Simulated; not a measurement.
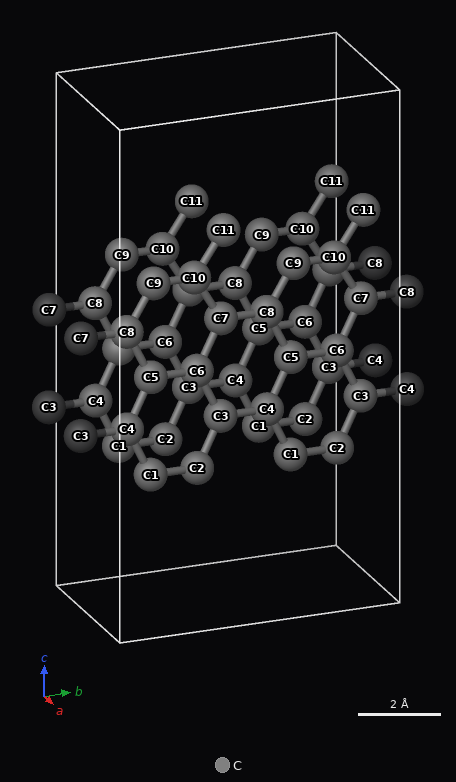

Figure 1. The input geometry (ball-and-stick view of the 2 × 2 repeat of the cell, with the vacuum cut short, seen slightly off an axis; neighbours outside the cell are drawn fainter; atoms are numbered from 1 in the order of the input). An atom can appear more than once, as a periodic image. Near neighbours in the periodic cell (some may lie outside the picture): C has 2 C at 1.23 to 1.41 Å; C has 3 C at 1.23 to 1.43 Å; C has 1 C at 1.40 Å.

# C: geometry relaxation (part 1 of 4)

- system: C (slab, 11 atoms in the cell)
- method: DFT LDA, scalar-relativistic, plane waves, PAW, PAW set soft_1, spin-polarised

The structure derives from an entry of the Crystallography Open Database. The input holds or restrains some coordinates. Forces given for the steps count only the free coordinates. Figures and captions count atoms from 1; the log counts them from 0 in places.

### Input
```yaml
crystal:
  lattice:
    - [3.600775878, 0.0, 0.0]
    - [-1.659706549, 3.895390621, 0.0]
    - [0.0, 0.0, 20.2916832249]
  atoms:
    - { symbol: C, position: [0.500225802, 0.3334086007, 0.1971250958] }
    - { symbol: C, position: [0.499774198, 0.6665913993, 0.1971250958] }
    - { symbol: C, position: [0.500225802, 0.8334086007, 0.2573624142] }
    - { symbol: C, position: [0.499774198, 0.1665913993, 0.2573624142] }
    - { symbol: C, position: [0.500091611, 0.3353041227, 0.3175585836] }
    - { symbol: C, position: [0.499908389, 0.6646958773, 0.3175585836] }
    - { symbol: C, position: [0.500124519, 0.8366737309, 0.3780040013] }
    - { symbol: C, position: [0.499875481, 0.1633262691, 0.3780040013] }
    - { symbol: C, position: [0.5003807576, 0.3543365541, 0.4332653495] }
    - { symbol: C, position: [0.4996192424, 0.6456634459, 0.4332653495] }
    - { symbol: C, position: [0.5003807576, 0.8543365541, 0.4868638605], spin: 2.0 }
basis:
  ecutwfc: 420
kpoints:
  mp_grid: { grid: [8, 7, 1] }
hamiltonian:
  xc: lda
  pseudopotentials: { kind: paw, paw: { folder: soft_1 } }
scf:
  occupations: { method: gaussian, width: 0.05 }
output:
  forces: true
  eigenvalues: true
  populations: true
magnetization:
  spin_polarized: true
relax:
  adjacent_minimum: "off"
  f_tol: 0.025
  max_steps: 16
  constraints: [{ sites: [0, 1, 2, 3, 4, 5, 6, 7, 8, 9] }, { sites: [10], fix: xy }]
efield:
  axis: 3
  dipole_correction: true
  ramp_width: 0.04
```

Run on 2 threads of Arm Neoverse N1, 98 GiB of memory available, shared host.

Command:
```bash
dft run input.yaml --threads 2 --pin off --max-ram 6144MiB --backend cpu --events-out ev --progress --plain --runs-dir out
```

### The program's output
```
Warning: [file] the record states the generating functional pbe (its physics header spells it `PBE`), which answers neither for hamiltonian.xc's functional nor for the lda family's — results may be inconsistent (PPs are generated against a specific XC)
Engine: dft, aarch64-unknown-linux-gnu
Pseudopotentials: kind: paw
Pseudopotential: C, paw, valence charge 4, recommended cutoff 420 eV (normal), [file]
Functional definition: SPW92
  exchange = slater_x
  correlation = pw_c
Crystal: 11 atoms, lattice volume = 284.620 Å³
Basis set: ecut = 420 eV, 5505 PW (Γ)
Bands: 34, of which v1, the nominal top of the filled ones, is band 22 counted from 1 (21 counted from 0)
Symmetry: 1 space group operations
k-points: 29 of 56 (time reversal used)
Non-local potential: C, projectors of the file, l = 0: 2, l = 1: 2, l = 2: 1
PAW form: soft (Blöchl's): semilocal exchange-correlation on the pseudo side does not see the compensation charge
PAW frozen core: C, regenerated for the run's functional, and the local potential with it (the file was generated under x = pbe(κ = 0.804, μ = 0.2195149727645171), c = pbe(β = 0.06672455060314922))
PAW one-centre angular grid: C, 110 points (default); XC on 64 Gauss nodes
Initial density: superposition of atomic densities (neutral atoms: chi_scale 0, normalization atom)
Starting moments: Σ|m| = 2 μB on 1 of 11 sites
Initial wavefunctions: pseudopotential atomic-orbital guess
Functional: x = slater, c = lda
SCF iter   1: F=—  HF=-2665.010696 eV  |F-HF|=—  |Δ(HF+E_count)|=         —  Δρ=4.46e-2 (↑4.46e-2 ↓4.07e-2)  dr2=2.14e1  dr2_m=3.94e-1  M=1.007 μB ∫|m|=1.165 μB  β_m=0.30  ethr=3.10e-3  p=0.000 e·Å  D=5.22e-7 V/Å  ΔV_dip=-0.00 eV  dr2_dipole=5.44e-1  V_vac-E_F(+/−)=8.28/8.28 eV  ⟨swp⟩=8.1  Hψ=11289  notcnv=0  defer=46
efield: sawtooth ramp at fractional position 0.8220 (placed from the atoms, in the widest stretch of the axis that holds none; the zero of the levels goes with the place), width 0.0400; the density the first Hamiltonian is built on has a dipole p = 0.000 e·Å; the dipole correction subtracts the counter field D = 5.22e-7 V/Å, which shifts the + side's vacuum level by -0.00 eV against the − side's; the planar-averaged density in the ramp window peaks in size at 6.6e-7 e/Å³
preconditioner: auto → LDOS  [metal: Δε(μ)=0.027 eV  Ē_g=14.374 eV  σ=0.050 eV  W_gap=0.28  n_scr=42 (ndim 8)  ℏωp=14.6 eV  f_vac=0.564  D(μ)=4.88/eV (n_scr^D=20)]
spin=Collinear: LDOS preconditioning applied to the charge; magnetization (m = ρ↑ − ρ↓) channel mixes plain (no charge-response kernel on spin).
SCF iter   2: F=—  HF=-2661.001933 eV  |F-HF|=—  |Δ(HF+E_count)|=    4.01e0  Δρ=2.87e-2 (↑2.87e-2 ↓2.67e-2)  dr2=9.50e0  dr2_m=1.93e-1  M=1.018 μB ∫|m|=1.208 μB  β_m=0.30  ethr=3.10e-3  p=-0.006 e·Å  D=-3.54e-3 V/Å  ΔV_dip=0.07 eV  dr2_dipole=5.10e-2  V_vac-E_F(+/−)=8.02/7.95 eV  ⟨swp⟩=2.0  Hψ=4021  notcnv=0  defer=350  κ⁻¹=1.0e0(r=1)
SCF iter   3: F=—  HF=-2658.296155 eV  |F-HF|=—  |Δ(HF+E_count)|=    2.71e0  Δρ=9.21e-3 (↑9.21e-3 ↓9.13e-3)  dr2=1.29e0  dr2_m=6.72e-2  M=1.161 μB ∫|m|=1.326 μB  β_m=0.30  ethr=3.10e-3  p=-0.018 e·Å  D=-1.11e-2 V/Å  ΔV_dip=0.23 eV  dr2_dipole=7.49e-3  V_vac-E_F(+/−)=7.51/7.29 eV  ⟨swp⟩=2.3  Hψ=3292  notcnv=0  defer=350  κ⁻¹=2.8e-2(r=2)
SCF iter   4: F=—  HF=-2658.135464 eV  |F-HF|=—  |Δ(HF+E_count)|=   1.61e-1  Δρ=6.90e-3 (↑6.90e-3 ↓5.18e-3)  dr2=3.67e-1  dr2_m=5.55e-2  M=1.001 μB ∫|m|=1.239 μB  β_m=0.30  ethr=2.94e-3  p=-0.020 e·Å  D=-1.29e-2 V/Å  ΔV_dip=0.26 eV  dr2_dipole=5.38e-4  V_vac-E_F(+/−)=7.19/6.93 eV  ⟨swp⟩=2.2  Hψ=2806  notcnv=0  defer=352  κ⁻¹=5.3e-3(r=3)
SCF iter   5: F=—  HF=-2658.126466 eV  |F-HF|=—  |Δ(HF+E_count)|=   9.00e-3  Δρ=6.15e-3 (↑6.15e-3 ↓3.91e-3)  dr2=1.49e-1  dr2_m=4.65e-2  M=0.872 μB ∫|m|=1.170 μB  β_m=0.30  ethr=8.34e-4  p=-0.021 e·Å  D=-1.36e-2 V/Å  ΔV_dip=0.28 eV  dr2_dipole=3.86e-3  V_vac-E_F(+/−)=7.00/6.73 eV  ⟨swp⟩=2.1  Hψ=1897  notcnv=0  defer=352  κ⁻¹=1.7e-3(r=4)
SCF iter   6: F=—  HF=-2658.122810 eV  |F-HF|=—  |Δ(HF+E_count)|=   3.66e-3  Δρ=4.12e-3 (↑4.12e-3 ↓3.24e-3)  dr2=1.84e-2  dr2_m=3.22e-2  M=0.812 μB ∫|m|=1.138 μB  β_m=0.30  ethr=3.38e-4  p=-0.022 e·Å  D=-1.37e-2 V/Å  ΔV_dip=0.28 eV  dr2_dipole=8.12e-4  V_vac-E_F(+/−)=6.87/6.59 eV  ⟨swp⟩=2.6  Hψ=2714  notcnv=0  defer=352  κ⁻¹=4.9e-4(r=5)
SCF iter   7: F=—  HF=-2658.135341 eV  |F-HF|=—  |Δ(HF+E_count)|=   1.25e-2  Δρ=3.33e-3 (↑3.33e-3 ↓2.74e-3)  dr2=7.61e-3  dr2_m=2.28e-2  M=0.774 μB ∫|m|=1.105 μB  β_m=0.30  ethr=4.17e-5  p=-0.020 e·Å  D=-1.30e-2 V/Å  ΔV_dip=0.26 eV  dr2_dipole=1.24e-4  V_vac-E_F(+/−)=6.88/6.61 eV  ⟨swp⟩=1.7  Hψ=2533  notcnv=0  defer=350  κ⁻¹=2.4e-4(r=6)
SCF iter   8: F=—  HF=-2658.144831 eV  |F-HF|=—  |Δ(HF+E_count)|=   9.49e-3  Δρ=2.60e-3 (↑2.60e-3 ↓2.33e-3)  dr2=1.60e-3  dr2_m=1.55e-2  M=0.750 μB ∫|m|=1.080 μB  β_m=0.30  ethr=1.73e-5  p=-0.020 e·Å  D=-1.25e-2 V/Å  ΔV_dip=0.25 eV  dr2_dipole=4.35e-6  V_vac-E_F(+/−)=6.89/6.63 eV  ⟨swp⟩=2.1  Hψ=2304  notcnv=0  defer=350  κ⁻¹=1.8e-5(r=7)
SCF iter   9: F=—  HF=-2658.151511 eV  |F-HF|=—  |Δ(HF+E_count)|=   6.68e-3  Δρ=2.08e-3 (↑2.08e-3 ↓2.04e-3)  dr2=3.77e-4  dr2_m=1.10e-2  M=0.727 μB ∫|m|=1.055 μB  β_m=0.30  ethr=3.64e-6  p=-0.020 e·Å  D=-1.28e-2 V/Å  ΔV_dip=0.26 eV  dr2_dipole=1.09e-6  V_vac-E_F(+/−)=6.90/6.64 eV  ⟨swp⟩=2.5  Hψ=2757  notcnv=0  defer=350  κ⁻¹=3.3e-6(r=8)
SCF iter  10: F=—  HF=-2658.156363 eV  |F-HF|=—  |Δ(HF+E_count)|=   4.85e-3  Δρ=1.82e-3 (↑1.82e-3 ↓1.77e-3)  dr2=2.89e-4  dr2_m=8.34e-3  M=0.701 μB ∫|m|=1.027 μB  β_m=1.20  ethr=8.57e-7  p=-0.021 e·Å  D=-1.33e-2 V/Å  ΔV_dip=0.27 eV  dr2_dipole=1.73e-7  V_vac-E_F(+/−)=6.92/6.65 eV  ⟨swp⟩=2.3  Hψ=2660  notcnv=0  defer=350
Mixer restart at iter 10: flushing history
spin-set hold released at iteration 10 (site moments contracting): the magnetisation degrees of freedom join the quasi-Newton model from the next iteration; the mixer history was flushed
SCF iter  11: F=—  HF=-2658.168530 eV  |F-HF|=—  |Δ(HF+E_count)|=   1.22e-2  Δρ=1.56e-3 (↑1.56e-3 ↓1.35e-3)  dr2=5.35e-3  dr2_m=4.08e-3  M=0.564 μB ∫|m|=0.896 μB  β_m=0.62  ethr=6.56e-7  p=-0.021 e·Å  D=-1.35e-2 V/Å  ΔV_dip=0.27 eV  dr2_dipole=2.27e-5  V_vac-E_F(+/−)=6.94/6.67 eV  ⟨swp⟩=3.0  Hψ=3783  notcnv=0  defer=350
density mixer auto → msr1: a metal under ldos (density of states about μ 0.85 of a free-electron gas's, 42 screened modes)
SCF iter  12: F=—  HF=-2658.170669 eV  |F-HF|=—  |Δ(HF+E_count)|=   2.14e-3  Δρ=1.09e-3 (↑1.09e-3 ↓1.09e-3)  dr2=2.14e-3  dr2_m=2.81e-3  M=0.545 μB ∫|m|=0.857 μB  β_m=0.81  ethr=6.56e-7  p=-0.023 e·Å  D=-1.46e-2 V/Å  ΔV_dip=0.30 eV  dr2_dipole=4.93e-4  V_vac-E_F(+/−)=6.97/6.68 eV  ⟨swp⟩=2.9  Hψ=3201  notcnv=0  defer=352
SCF iter  13: F=—  HF=-2658.174509 eV  |F-HF|=—  |Δ(HF+E_count)|=   3.84e-3  Δρ=9.57e-4 (↑9.37e-4 ↓9.57e-4)  dr2=2.28e-3  dr2_m=2.11e-3  M=0.479 μB ∫|m|=0.767 μB  β_m=0.91  ethr=6.56e-7  p=-0.026 e·Å  D=-1.64e-2 V/Å  ΔV_dip=0.33 eV  dr2_dipole=8.04e-4  V_vac-E_F(+/−)=7.02/6.68 eV  ⟨swp⟩=3.0  Hψ=3182  notcnv=0  defer=352
SCF iter  14: F=—  HF=-2658.178545 eV  |F-HF|=—  |Δ(HF+E_count)|=   4.04e-3  Δρ=8.19e-4 (↑6.51e-4 ↓8.19e-4)  dr2=2.15e-3  dr2_m=1.33e-3  M=0.398 μB ∫|m|=0.643 μB  β_m=0.16  ethr=6.56e-7  p=-0.031 e·Å  D=-1.97e-2 V/Å  ΔV_dip=0.40 eV  dr2_dipole=9.14e-4  V_vac-E_F(+/−)=7.08/6.69 eV  ⟨swp⟩=3.1  Hψ=3814  notcnv=0  defer=352
SCF iter  15: F=—  HF=-2658.181174 eV  |F-HF|=—  |Δ(HF+E_count)|=   2.63e-3  Δρ=5.86e-4 (↑4.82e-4 ↓5.86e-4)  dr2=1.99e-4  dr2_m=7.20e-4  M=0.347 μB ∫|m|=0.536 μB  β_m=0.59  ethr=6.56e-7  p=-0.037 e·Å  D=-2.37e-2 V/Å  ΔV_dip=0.48 eV  dr2_dipole=2.27e-5  V_vac-E_F(+/−)=7.16/6.68 eV  ⟨swp⟩=3.2  Hψ=3632  notcnv=0  defer=355
SCF iter  16: F=—  HF=-2658.183653 eV  |F-HF|=—  |Δ(HF+E_count)|=   2.48e-3  Δρ=4.25e-4 (↑4.25e-4 ↓2.84e-4)  dr2=6.86e-4  dr2_m=1.15e-4  M=0.238 μB ∫|m|=0.359 μB  β_m=0.79  ethr=4.53e-7  p=-0.042 e·Å  D=-2.69e-2 V/Å  ΔV_dip=0.55 eV  dr2_dipole=1.31e-5  V_vac-E_F(+/−)=7.24/6.70 eV  ⟨swp⟩=3.2  Hψ=4135  notcnv=0  defer=358
SCF iter  17: F=—  HF=-2658.183729 eV  |F-HF|=—  |Δ(HF+E_count)|=   7.57e-5  Δρ=4.17e-4 (↑4.17e-4 ↓2.28e-4)  dr2=5.84e-4  dr2_m=1.17e-4  M=0.224 μB ∫|m|=0.336 μB  β_m=0.90  ethr=4.53e-7  p=-0.043 e·Å  D=-2.73e-2 V/Å  ΔV_dip=0.55 eV  dr2_dipole=3.30e-5  V_vac-E_F(+/−)=7.25/6.70 eV  ⟨swp⟩=2.1  Hψ=2376  notcnv=0  defer=359
SCF iter  18: F=—  HF=-2658.183847 eV  |F-HF|=—  |Δ(HF+E_count)|=   1.18e-4  Δρ=3.41e-4 (↑3.41e-4 ↓1.74e-4)  dr2=3.29e-4  dr2_m=8.41e-5  M=0.208 μB ∫|m|=0.308 μB  β_m=0.95  ethr=4.53e-7  p=-0.043 e·Å  D=-2.71e-2 V/Å  ΔV_dip=0.55 eV  dr2_dipole=7.02e-7  V_vac-E_F(+/−)=7.25/6.70 eV  ⟨swp⟩=2.2  Hψ=2066  notcnv=0  defer=359
SCF iter  19: F=—  HF=-2658.184007 eV  |F-HF|=—  |Δ(HF+E_count)|=   1.60e-4  Δρ=1.94e-4 (↑1.94e-4 ↓1.32e-4)  dr2=2.20e-4  dr2_m=5.31e-5  M=0.170 μB ∫|m|=0.243 μB  β_m=0.97  ethr=4.53e-7  p=-0.044 e·Å  D=-2.78e-2 V/Å  ΔV_dip=0.56 eV  dr2_dipole=1.01e-4  V_vac-E_F(+/−)=7.27/6.70 eV  ⟨swp⟩=2.9  Hψ=3016  notcnv=0  defer=359
SCF iter  20: F=—  HF=-2658.184119 eV  |F-HF|=—  |Δ(HF+E_count)|=   1.12e-4  Δρ=1.48e-4 (↑1.48e-4 ↓6.71e-5)  dr2=4.25e-5  dr2_m=2.04e-5  M=0.161 μB ∫|m|=0.221 μB  β_m=0.99  ethr=4.53e-7  p=-0.043 e·Å  D=-2.75e-2 V/Å  ΔV_dip=0.56 eV  dr2_dipole=1.39e-6  V_vac-E_F(+/−)=7.27/6.71 eV  ⟨swp⟩=2.6  Hψ=2516  notcnv=0  defer=359
SCF iter  21: F=—  HF=-2658.184182 eV  |F-HF|=—  |Δ(HF+E_count)|=   6.32e-5  Δρ=6.62e-5 (↑6.62e-5 ↓2.75e-5)  dr2=2.36e-5  dr2_m=4.42e-6  M=0.152 μB ∫|m|=0.198 μB  β_m=0.99  ethr=9.67e-8  p=-0.043 e·Å  D=-2.73e-2 V/Å  ΔV_dip=0.55 eV  dr2_dipole=9.40e-6  V_vac-E_F(+/−)=7.27/6.71 eV  ⟨swp⟩=2.8  Hψ=2962  notcnv=0  defer=359
SCF iter  22: F=—  HF=-2658.184192 eV  |F-HF|=—  |Δ(HF+E_count)|=   9.75e-6  Δρ=4.33e-5 (↑4.33e-5 ↓3.29e-5)  dr2=7.61e-6  dr2_m=2.41e-6  M=0.147 μB ∫|m|=0.191 μB  β_m=0.98  ethr=3.55e-8  p=-0.043 e·Å  D=-2.75e-2 V/Å  ΔV_dip=0.56 eV  dr2_dipole=5.29e-10  V_vac-E_F(+/−)=7.27/6.71 eV  ⟨swp⟩=19.6  Hψ=14172  notcnv=0
SCF iter  23: F=—  HF=-2658.184200 eV  |F-HF|=—  |Δ(HF+E_count)|=   8.25e-6  Δρ=2.39e-5 (↑1.73e-5 ↓2.39e-5)  dr2=2.01e-6  dr2_m=8.28e-7  M=0.141 μB ∫|m|=0.181 μB  β_m=0.99  ethr=1.73e-8  p=-0.043 e·Å  D=-2.76e-2 V/Å  ΔV_dip=0.56 eV  dr2_dipole=3.19e-7  V_vac-E_F(+/−)=7.27/6.71 eV  ⟨swp⟩=8.3  Hψ=8745  notcnv=0
SCF iter  24: F=—  HF=-2658.184203 eV  |F-HF|=—  |Δ(HF+E_count)|=   3.53e-6  Δρ=1.38e-5 (↑9.76e-6 ↓1.38e-5)  dr2=1.04e-6  dr2_m=2.23e-7  M=0.137 μB ∫|m|=0.175 μB  β_m=0.94  ethr=4.57e-9  p=-0.044 e·Å  D=-2.77e-2 V/Å  ΔV_dip=0.56 eV  dr2_dipole=1.57e-7  V_vac-E_F(+/−)=7.27/6.71 eV  ⟨swp⟩=7.4  Hψ=8176  notcnv=0
SCF iter  25: F=—  HF=-2658.184204 eV  |F-HF|=—  |Δ(HF+E_count)|=   1.02e-6  Δρ=5.80e-6 (↑5.80e-6 ↓5.32e-6)  dr2=1.36e-7  dr2_m=6.20e-8  M=0.134 μB ∫|m|=0.171 μB  β_m=0.94  ethr=2.37e-9  p=-0.044 e·Å  D=-2.77e-2 V/Å  ΔV_dip=0.56 eV  dr2_dipole=8.33e-9  V_vac-E_F(+/−)=7.28/6.71 eV  ⟨swp⟩=6.6  Hψ=7270  notcnv=0
SCF iter  26: F=—  HF=-2658.184205 eV  |F-HF|=—  |Δ(HF+E_count)|=   3.24e-7  Δρ=3.86e-6 (↑3.86e-6 ↓3.22e-6)  dr2=7.47e-8  dr2_m=2.16e-8  M=0.132 μB ∫|m|=0.168 μB  β_m=0.89  ethr=3.10e-10  p=-0.044 e·Å  D=-2.77e-2 V/Å  ΔV_dip=0.56 eV  dr2_dipole=3.91e-10  V_vac-E_F(+/−)=7.28/6.71 eV  ⟨swp⟩=5.2  Hψ=6541  notcnv=0
SCF iter  27: F=—  HF=-2658.184205 eV  |F-HF|=—  |Δ(HF+E_count)|=   4.69e-8  Δρ=2.90e-6 (↑2.90e-6 ↓2.45e-6)  dr2=1.57e-8  dr2_m=1.54e-8  M=0.132 μB ∫|m|=0.167 μB  β_m=0.94  ethr=1.70e-10  p=-0.044 e·Å  D=-2.77e-2 V/Å  ΔV_dip=0.56 eV  dr2_dipole=6.19e-10  V_vac-E_F(+/−)=7.28/6.71 eV  ⟨swp⟩=4.5  Hψ=5216  notcnv=0
SCF iter  28: F=—  HF=-2658.184205 eV  |F-HF|=—  |Δ(HF+E_count)|=   4.45e-8  Δρ=1.99e-6 (↑1.86e-6 ↓1.99e-6)  dr2=9.91e-9  dr2_m=7.11e-9  M=0.131 μB ∫|m|=0.166 μB  β_m=0.96  ethr=3.57e-11  p=-0.044 e·Å  D=-2.77e-2 V/Å  ΔV_dip=0.56 eV  dr2_dipole=5.06e-11  V_vac-E_F(+/−)=7.28/6.71 eV  ⟨swp⟩=3.4  Hψ=4844  notcnv=0
iter 29 did not close the SCF: its close was put off for the exchange–correlation potential of the local minority spin (scf_convergence_deferred on its scf_iter line)
SCF iter  29: F=-2658.184205 eV  HF=-2658.184205 eV  |F-HF|=1.68e-9  |Δ(HF+E_count)|=   2.35e-8  Δρ=1.32e-6 (↑9.67e-7 ↓1.32e-6)  dr2=1.76e-9  dr2_m=3.17e-9  M=0.131 μB ∫|m|=0.165 μB  β_m=0.98  ethr=2.25e-11  p=-0.044 e·Å  D=-2.77e-2 V/Å  ΔV_dip=0.56 eV  dr2_dipole=7.48e-11  V_vac-E_F(+/−)=7.28/6.71 eV  ⟨swp⟩=3.5  Hψ=4744  notcnv=0
SCF iter  30: F=-2658.184205 eV  HF=-2658.184205 eV  |F-HF|=1.26e-9  |Δ(HF+E_count)|=   1.16e-8  Δρ=9.15e-7 (↑9.15e-7 ↓8.12e-7)  dr2=3.37e-9  dr2_m=1.25e-9  M=0.131 μB ∫|m|=0.165 μB  ethr=4.01e-12  p=-0.044 e·Å  D=-2.77e-2 V/Å  ΔV_dip=0.56 eV  dr2_dipole=3.99e-11  V_vac-E_F(+/−)=7.28/6.71 eV  ⟨swp⟩=2.0  Hψ=6986  notcnv=0
SCF 1 converged in 30 iterations: F = -2658.184205 eV  dr2 = 3.37e-9
  greatest PAW one-centre occupation: 0.737 electrons in one spin orbital (limit 2), on the C atom at site 10 (counted from 0), in its partial waves of l = 0
relax step   1: F+E_penalty+E_count = -2658.18420487 eV  Δ(F+E_penalty+E_count) = +0.000e0 eV  max|allowed force component| = 1.346e0 eV/Å  Δτ_max = 0.0000 Å  (30 SCF iters, dr2 threshold 1.56e-5 eV, accepted)
Initial density: handed on by an earlier stage of this run
Starting moments: Σ|m| = 2 μB on 1 of 11 sites; this step starts from the density that it was given
Initial wavefunctions: those handed on with the density
iter 1 solved again at ethr=7.73e-5 eV; its pass at ethr=3.10e-3 eV (dr2=3.40e-2 eV) is discarded
```
